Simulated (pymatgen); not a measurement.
# X-ray and neutron powder patterns of KCaCl₃

KCaCl₃ (space group Pm3̄m, No. 221), a = 5.394 Å (computed by DFT). The two patterns below are simulations from the same structure, for Cu Kα radiation (1.5418 Å) and neutrons of 1 Å (without magnetic scattering). The axis d doesn’t depend on the wavelength, so lines of the same planes stand at the same place.

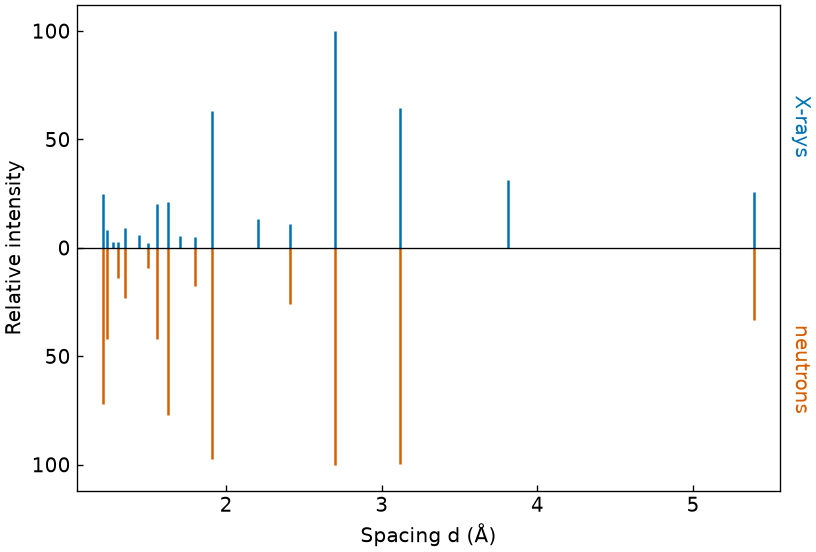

(200), at d = 2.697 Å, is the strongest line with both in the range shown. (311) goes from 21 % with X-rays to 77 % with neutrons. X-rays scatter from electrons, so Ca with 20 of them outweighs Cl with 17, and the atoms' scattering falls off towards small d. Neutrons scatter from nuclei, without such a fall-off, and with scattering lengths that have nothing to do with the number of electrons: 4.7 fm for Ca, 3.7 fm for K and 9.6 fm for Cl. The X-ray pattern was computed with the atoms at rest, the neutron pattern with B factors of 0.6 to 0.7 Å². Both patterns are scaled to their strongest line in the range shown; lines under about 0.5 % are missing. Whether KCaCl₃ takes this structure at room conditions isn't tested here.

Measured cost of the runs behind these results (pymatgen, KCaCl3), all on 1 thread of Intel Xeon Platinum 8488C (Sapphire Rapids), shared host:

| run | wall time |
| --- | --- |
| X-ray powder pattern | 2.2 s |
| neutron powder pattern | 2.2 s |
